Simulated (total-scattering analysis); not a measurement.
# Isotope substitution in amorphous Cu₈₃Pt₁₇

600 atoms of amorphous Cu₈₃Pt₁₇ at 300 K were simulated by classical molecular dynamics, EAM universal-3 functions (Foiles, Baskes and Daw, Phys. Rev. B 33, 7983 (1986)). The density is 11.27 g/cm³. All curves are averages over 8.4 ps. How it was made: 600 atoms placed at random at 10.3 g/cm³, melted at 2760 K for 8 ps, cooled at 100 K/ps. So fast a quench leaves no time for crystals. F(Q) was worked out twice from the same atoms, with all Cu as ⁶⁵Cu and as ⁶³Cu.

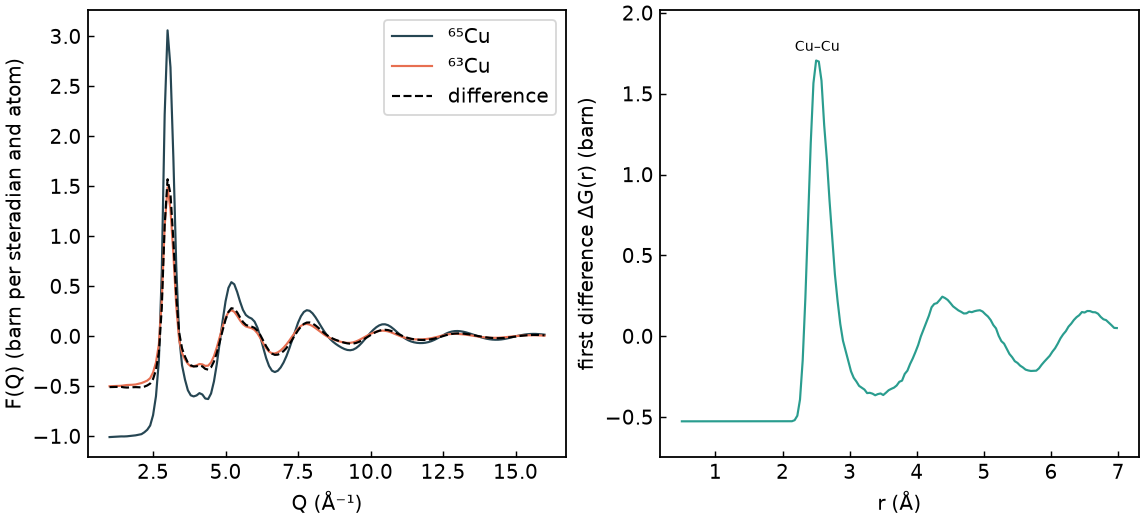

⁶⁵Cu scatters neutrons with a length of 10.20 fm, ⁶³Cu with 6.48 fm. All other atoms scatter as before, so in the difference of the two F(Q) every pair without Cu cancels. What is left weighs Cu–Cu with 81 % and Cu–Pt with 19 %. The right panel shows the same difference by distance, taken straight from the pair functions: a peak at 2.52 Å for Cu–Cu.

Cost of the run (LAMMPS, dynamics of 36882 steps in all, Cu62Pt13, 600 atoms): 21 s of wall time on 1 thread of Intel Xeon 6975P-C (Granite Rapids), shared host.
